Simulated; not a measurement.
## Single-point calculation, with input and output: TiAl

The run: single-point calculation of TiAl (6 atoms in the cell). Method and program: DFT, PBEsol, plane waves, PAW, Ueff = 8 eV on Ti d, no spin polarisation.

The structure derives from a Materials Project entry. Figures and captions count atoms from 1; the log counts them from 0 in places.

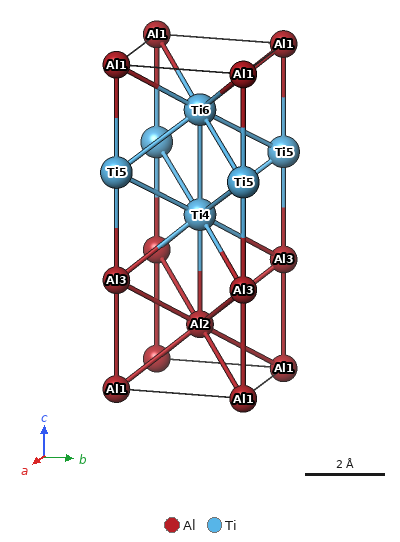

The structure as given in the input (ball-and-stick view of the cell of the calculation, seen slightly off an axis; atoms are numbered from 1 in the order of the input). Near neighbours in the crystal (not all of them lie inside the picture): Al has 5 Al at 2.79 to 2.86 Å and 5 Ti at 2.81 to 2.83 Å; Al has 8 Al at 2.79 Å and 2 Ti at 2.88 Å; Ti has 5 Al at 2.81 to 2.88 Å and 5 Ti at 2.76 to 2.77 Å; Ti has 2 Al at 2.83 Å and 8 Ti at 2.77 Å.

## Key numbers

```csv
quantity,value
outcome,converged
space group (tolerance 0.01 Å),P4/mmm (123)
electrons treated,45
free energy,−8998.5738 eV
Fermi energy,11.007 eV
gap on the k-point mesh,none (metallic)
pressure,10.30 GPa
largest force (length of the vector),1.228 eV/Å
hardware,"2 threads of Arm Neoverse V2, 24 GiB of memory available, shared host"
wall time,16 s (CPU time 32 s)
peak memory,0.67 GiB
```

## Notes

Settings chosen away from the usual ones: hamiltonian.hubbard set to {"sites": [{"species": "Ti", "l": "d", "u_eff": 8.0}], "double_counting": "amf"}. The cell is under a pressure of 10.3 GPa at this level, so it is not at its equilibrium volume.

## The input
```yaml
crystal:
  lattice:
    - [3.3958132754, 0.0, 0.0]
    - [0.0, 3.3958132754, 0.0]
    - [0.0, 0.0, 8.5209907906]
  atoms:
    - { symbol: Al, position: [0.0, 0.0, -0.0012007804] }
    - { symbol: Al, position: [0.5, 0.5, 0.1666666667] }
    - { symbol: Al, position: [0.0, 0.0, 0.3345341137] }
    - { symbol: Ti, position: [0.5, 0.5, 0.5048743749] }
    - { symbol: Ti, position: [0.0, 0.0, 0.6666666667] }
    - { symbol: Ti, position: [0.5, 0.5, 0.8284589585] }
basis:
  ecutwfc: 420
kpoints:
  mp_grid: { grid: [12, 12, 4] }
hamiltonian:
  xc: pbesol
  hubbard: { sites: [{ species: Ti, l: d, u_eff: 8.0 }], double_counting: amf }
scf:
  occupations: { method: gaussian, width: 0.1 }
output:
  forces: true
  eigenvalues: true
  stress: true
```

Launch command:
```bash
dft run input.yaml --threads 2 --pin off --max-ram 5120MiB --backend cpu --events-out ev --progress --plain --runs-dir out
```

## What the program printed
```
Al: projections on atomic orbitals take those of the free atom [Ne] 3s2 3p1, of charge +0.00 (hamiltonian.pseudopotentials.projection_atoms); the dataset's partial waves leave at most 3.3e-8 of an orbital's norm unspanned inside its sphere
Ti: projections on atomic orbitals take those of the free atom [Ne] 3s2 3p6 3d2 4s2, of charge +0.00 (hamiltonian.pseudopotentials.projection_atoms); the dataset's partial waves leave at most 4.1e-7 of an orbital's norm unspanned inside its sphere
Engine: dft, aarch64-unknown-linux-gnu
Pseudopotentials: kind: paw
Pseudopotential: Al, paw, valence charge 3, recommended cutoff 420 eV (normal), Al.paw
Pseudopotential: Ti, paw, valence charge 12, recommended cutoff 420 eV (normal), Ti.paw
Functional definition: PBEsol
  exchange = pbesol_x
  correlation = pbesol_c
Crystal: 6 atoms, lattice volume = 98.260 Å³
Basis set: ecut = 420 eV, 1921 PW (Γ), exchange–correlation on 48×48×120 points (8 copies of the dense FFT grid, shifted against one another)
Bands: 29, of which v1, the nominal top of the filled ones, is band 23 counted from 1 (22 counted from 0)
Symmetry: 16 space group operations
Space group: P4/mmm (ITA 123), of the structure as read, at distance tolerance 4.6e-5 Å
k-points: 84 of 576
Non-local potential: Al, projectors of the file, l = 0: 2, l = 1: 2, l = 2: 1
Non-local potential: Ti, projectors of the file, l = 0: 3, l = 1: 2, l = 2: 3, l = 3: 1
PAW form: soft (Blöchl's): semilocal exchange-correlation on the pseudo side does not see the compensation charge
PAW frozen core: Al, regenerated for the run's functional, and the local potential with it (the file was generated under x = pbe(κ = 0.804, μ = 0.2195149727645171), c = pbe(β = 0.06672455060314922))
PAW frozen core: Ti, regenerated for the run's functional, and the local potential with it (the file was generated under x = pbe(κ = 0.804, μ = 0.2195149727645171), c = pbe(β = 0.06672455060314922))
PAW one-centre angular grid: Al, 110 points (default); XC on 64 Gauss nodes
PAW one-centre angular grid: Ti, 590 points (default); XC on 64 Gauss nodes
Initial density: superposition of atomic densities (chi_scale 0.1, normalization cell, long waves of neutral atoms under a Hubbard term (reshape's long-wave potential 0.05 eV rms, cloud 2.81 Å wide))
Initial wavefunctions: pseudopotential atomic-orbital guess
Functional: x = pbesol(κ = 0.804, μ = 0.12345679012345678), c = pbesol(β = 0.046)
SCF iter   1: F=—  HF=-8998.631104 eV  |F-HF|=—  |Δ(HF+E_count)|=         —  Δρ=5.10e-2  dr2=2.07e1  ethr=3.10e-3  ⟨swp⟩=6.0  Hψ=10897  notcnv=0
preconditioner: auto → Kerker (q_TF=auto, 2.395 Å⁻¹)  [metal: Δε(μ)=0.013 eV  Ē_g=4.041 eV  σ=0.100 eV  W_gap=0.08  n_scr=26 (ndim 8)  ℏωp=17.2 eV  f_vac=0.000  D(μ)=5.03/eV (n_scr^D=56)]
SCF iter   2: F=—  HF=-8997.566748 eV  |F-HF|=—  |Δ(HF+E_count)|=    1.06e0  Δρ=4.45e-2  dr2=6.82e0  ethr=3.10e-3  ⟨swp⟩=3.0  Hψ=4409  notcnv=0  defer=90
SCF iter   3: F=—  HF=-8997.458394 eV  |F-HF|=—  |Δ(HF+E_count)|=   1.08e-1  Δρ=6.51e-2  dr2=1.10e1  ethr=3.10e-3  ⟨swp⟩=3.3  Hψ=6443  notcnv=0  defer=87
SCF iter   4: F=—  HF=-8996.906748 eV  |F-HF|=—  |Δ(HF+E_count)|=   5.52e-1  Δρ=1.43e-2  dr2=1.84e-1  ethr=3.10e-3  ⟨swp⟩=3.3  Hψ=4960  notcnv=0  defer=81
SCF iter   5: F=—  HF=-8997.442514 eV  |F-HF|=—  |Δ(HF+E_count)|=   5.36e-1  Δρ=1.62e-2  dr2=1.84e-1  ethr=4.10e-4  ⟨swp⟩=3.0  Hψ=5180  notcnv=0  defer=82
SCF iter   6: F=—  HF=-8997.831665 eV  |F-HF|=—  |Δ(HF+E_count)|=   3.89e-1  Δρ=1.16e-2  dr2=9.22e-2  ethr=4.10e-4  ⟨swp⟩=3.0  Hψ=5271  notcnv=0  defer=107
SCF iter   7: F=—  HF=-8998.219203 eV  |F-HF|=—  |Δ(HF+E_count)|=   3.88e-1  Δρ=1.34e-2  dr2=2.00e-1  ethr=2.05e-4  ⟨swp⟩=3.1  Hψ=5390  notcnv=0  defer=102
SCF iter   8: F=—  HF=-8998.505087 eV  |F-HF|=—  |Δ(HF+E_count)|=   2.86e-1  Δρ=8.37e-3  dr2=1.00e-1  ethr=2.05e-4  ⟨swp⟩=3.4  Hψ=6176  notcnv=0  defer=95
SCF iter   9: F=—  HF=-8998.439747 eV  |F-HF|=—  |Δ(HF+E_count)|=   6.53e-2  Δρ=1.32e-2  dr2=2.36e-1  ethr=2.05e-4  ⟨swp⟩=3.7  Hψ=5860  notcnv=0  defer=105
SCF iter  10: F=—  HF=-8998.480644 eV  |F-HF|=—  |Δ(HF+E_count)|=   4.09e-2  Δρ=4.89e-3  dr2=2.02e-2  ethr=2.05e-4  ⟨swp⟩=3.4  Hψ=6021  notcnv=0  defer=107
SCF iter  11: F=—  HF=-8998.530493 eV  |F-HF|=—  |Δ(HF+E_count)|=   4.98e-2  Δρ=3.57e-3  dr2=9.01e-3  ethr=4.48e-5  ⟨swp⟩=2.2  Hψ=3617  notcnv=0  defer=106
SCF iter  12: F=—  HF=-8998.568241 eV  |F-HF|=—  |Δ(HF+E_count)|=   3.77e-2  Δρ=1.74e-3  dr2=3.69e-3  ethr=2.00e-5  ⟨swp⟩=2.7  Hψ=4808  notcnv=0  defer=108
SCF iter  13: F=—  HF=-8998.568506 eV  |F-HF|=—  |Δ(HF+E_count)|=   2.65e-4  Δρ=1.68e-3  dr2=3.39e-3  ethr=8.20e-6  ⟨swp⟩=2.5  Hψ=4191  notcnv=0  defer=109
SCF iter  14: F=—  HF=-8998.572893 eV  |F-HF|=—  |Δ(HF+E_count)|=   4.39e-3  Δρ=5.84e-4  dr2=5.63e-4  ethr=7.54e-6  ⟨swp⟩=2.2  Hψ=4233  notcnv=0  defer=109
SCF iter  15: F=—  HF=-8998.573361 eV  |F-HF|=—  |Δ(HF+E_count)|=   4.67e-4  Δρ=3.04e-4  dr2=3.81e-5  ethr=1.25e-6  ⟨swp⟩=2.0  Hψ=3179  notcnv=0  defer=109
SCF iter  16: F=—  HF=-8998.573741 eV  |F-HF|=—  |Δ(HF+E_count)|=   3.80e-4  Δρ=1.52e-4  dr2=2.46e-5  ethr=8.47e-8  ⟨swp⟩=3.0  Hψ=4657  notcnv=0  defer=112
SCF iter  17: F=—  HF=-8998.573852 eV  |F-HF|=—  |Δ(HF+E_count)|=   1.11e-4  Δρ=1.27e-4  dr2=2.26e-5  ethr=5.46e-8  ⟨swp⟩=3.0  Hψ=4588  notcnv=0  defer=112
SCF iter  18: F=—  HF=-8998.573848 eV  |F-HF|=—  |Δ(HF+E_count)|=   3.60e-6  Δρ=3.35e-5  dr2=1.17e-6  ethr=5.01e-8  ⟨swp⟩=2.0  Hψ=4059  notcnv=0  defer=111
SCF iter  19: F=-8998.573850 eV  HF=-8998.573850 eV  |F-HF|=2.35e-8  |Δ(HF+E_count)|=   1.45e-6  Δρ=7.98e-6  dr2=7.09e-8  ethr=2.22e-10  ⟨swp⟩=9.4  Hψ=13061  notcnv=0
SCF 1 converged in 19 iterations: F = -8998.573850 eV  dr2 = 7.09e-8
  greatest PAW one-centre occupation: 0.999 electrons in one spin orbital (limit 2), on the Ti atom at site 5 (counted from 0), in its partial waves of l = 0
```

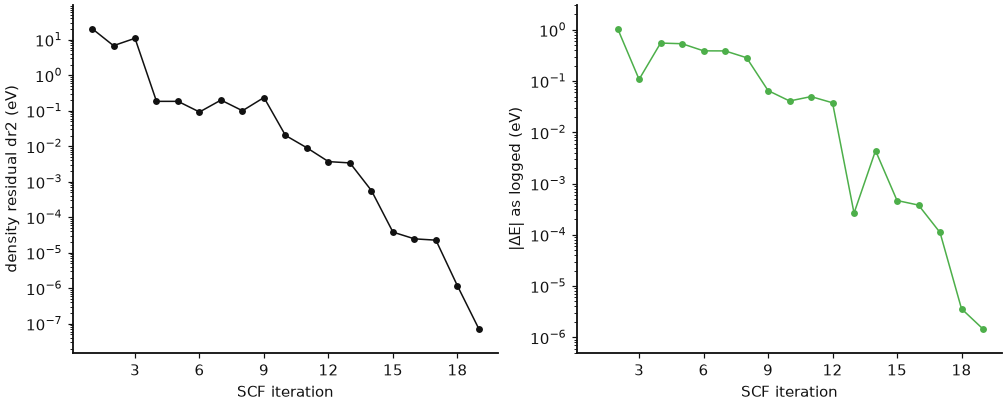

Convergence of the self-consistent field: density residual dr2 and size of the energy change against the SCF iteration. The residual falls unevenly and jumps up by a factor of two or more 2 times on the way down.

```
SCF converged after 19 iterations
Free energy (F): -8998.573850 eV
Harris-Foulkes:  -8998.573850 eV  (|F-HF|=2.35e-8)
Internal energy: -8998.559193 eV  (E = F + TS)
E sigma→0 (E₀):  -8998.566521 eV
Entropy (-TS):   -0.014656 eV (-2.443 meV/atom)
Fermi energy:    11.006500 eV
--- Per-component energies (eV) ---
  E_band       = -482.019374
  E_kinetic    = 897.687433
  E_local      = -4771.370428  (includes V_loc(G=0)·N_el)
  E_nonlocal   = 71.049870
  E_hartree    = 2161.327580
  E_xc         = -409.413802
  E_vxc        = -453.378418  (∫ρ·V_xc dr)
  E_hubbard    = -8.888992  (on-site DFT+U / exact-exchange correction)
  E_vhub       = -17.777414  (the Hubbard potential's part of the band-sum identity)
  E_paw        = -4437.976408  (= ΣΔE_a)
  E_vpaw       = -530.897396  (= ΣTr[D̂ρ^β])
  E_aug_tail   = 0.000363  (compensation charges beyond the density's cutoff)
  E_ewald      = -2501.450377
  E_core_change = 0.475570  (= ΣΔE_core)
  E_smearing   = -0.014656  (= −TS)
  E_closure    = 0.000000  (closes the sum)
  Σ components = -8998.573850   (vs F -8998.573850, Δ=0.00e0)
DFT+U double counting: amf (around mean field; hamiltonian.hubbard.double_counting)
--- Forces (eV/Å), atoms counted from 1 ---
  atom   1  Al     0.00000000     0.00000000     1.22794771
  atom   2  Al     0.00000000    -0.00000000     0.00000000
  atom   3  Al     0.00000000     0.00000000    -1.22794771
  atom   4  Ti    -0.00000000     0.00000000    -0.23369432
  atom   5  Ti    -0.00000000     0.00000000     0.00000000
  atom   6  Ti    -0.00000000     0.00000000     0.23369432
  max |Σ_I F_I| component: 5.42e-30 eV/Å
--- Stress (GPa, compression-positive) ---
       10.209445       0.000000       0.000000
        0.000000      10.209445       0.000000
        0.000000       0.000000      10.480087
  P = ⅓ Tr σ = 10.2997 GPa (102.997 kbar)
--- Band table (eV; the first three rows and the last of 84) ---
  k-point 0: bands = ["-44.6309", "-44.5384", "-44.3967", "-21.7429", "-21.2074", "-21.2074", "-21.0884", "-21.0884", "-20.8371", "-20.5229", "-20.4017", "-20.4017", "0.9811", "3.7724", "5.0659", "7.5237", "7.6512", "8.4425", "8.7362", "9.5331", "10.5127", "12.0625", "12.0625", "13.7405", "13.7405", "13.8208", "13.8880", "14.0072", "14.0072"]
  k-point 1: bands = ["-44.6309", "-44.5382", "-44.3966", "-21.7431", "-21.2074", "-21.2074", "-21.0884", "-21.0884", "-20.8372", "-20.5232", "-20.4017", "-20.4017", "1.0159", "3.5085", "5.4962", "7.2378", "7.7649", "8.4538", "8.7362", "9.5076", "10.4475", "12.0958", "12.0958", "13.0524", "13.4963", "13.4963", "13.9702", "13.9702", "13.9779"]
  k-point 2: bands = ["-44.6309", "-44.5379", "-44.3964", "-21.7433", "-21.2074", "-21.2074", "-21.0884", "-21.0884", "-20.8373", "-20.5235", "-20.4017", "-20.4017", "1.0530", "3.3106", "5.9668", "6.8988", "7.8297", "8.4656", "8.7362", "9.4819", "10.3648", "12.1335", "12.1335", "12.6881", "13.3220", "13.3220", "13.9639", "13.9639", "14.2277"]
  k-point 83: bands = ["-44.6247", "-44.5120", "-44.4328", "-21.6973", "-21.3526", "-21.3526", "-21.1624", "-21.1624", "-20.8532", "-20.5218", "-20.4124", "-20.4124", "6.0294", "6.8182", "7.1054", "7.1054", "7.2958", "7.5617", "9.0569", "9.4083", "9.4083", "10.0878", "11.8166", "11.8166", "11.8993", "12.0074", "12.0074", "12.4351", "12.5755"]
Occupation matrices written to [file]
```

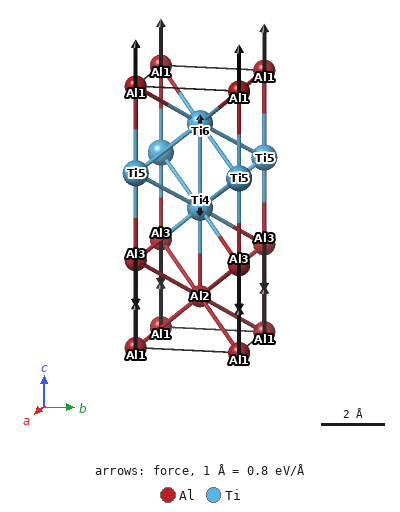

Forces on the atoms as black arrows (ball-and-stick view of the cell of the calculation, seen slightly off an axis; atoms are numbered from 1 in the order of the input). The largest act on Al1, Al3 (1.23 eV/Å). The geometry is not a stationary point of this energy.
